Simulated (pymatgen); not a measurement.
# X-ray and neutron powder patterns of Ag₂O

Ag₂O (space group P3̄m1, No. 164), with a = 3.072 Å and c = 4.941 Å. The two patterns below are simulations from the same structure, for Cu Kα radiation (1.5418 Å) and neutrons of 1.5402 Å (without magnetic scattering). The axis d doesn’t depend on the wavelength, so lines of the same planes stand at the same place.

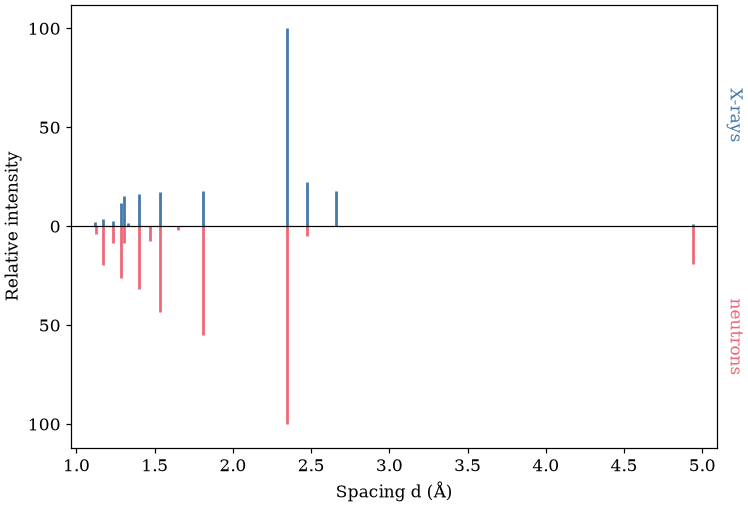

(011), at d = 2.342 Å, is the strongest line with both in the range shown. (102) goes from 18 % with X-rays to 55 % with neutrons. X-rays scatter from electrons, so Ag with 47 of them outweighs O with 8, and the atoms' scattering falls off towards small d. Neutrons scatter from nuclei, without such a fall-off, and with scattering lengths that have nothing to do with the number of electrons: 5.9 fm for Ag and 5.8 fm for O. The X-ray pattern was computed with B factors of 0.6 to 1.3 Å², the neutron pattern with B factors of 1.3 to 1.9 Å². Both patterns are scaled to their strongest line in the range shown; lines under about 1 % are missing.

What the underlying runs cost (pymatgen, Ag2O), all on 1 thread of AMD EPYC 9R14 (Zen 4), shared host:

| run | wall time |
| --- | --- |
| X-ray powder pattern | 2.1 s |
| neutron powder pattern | 2.1 s |
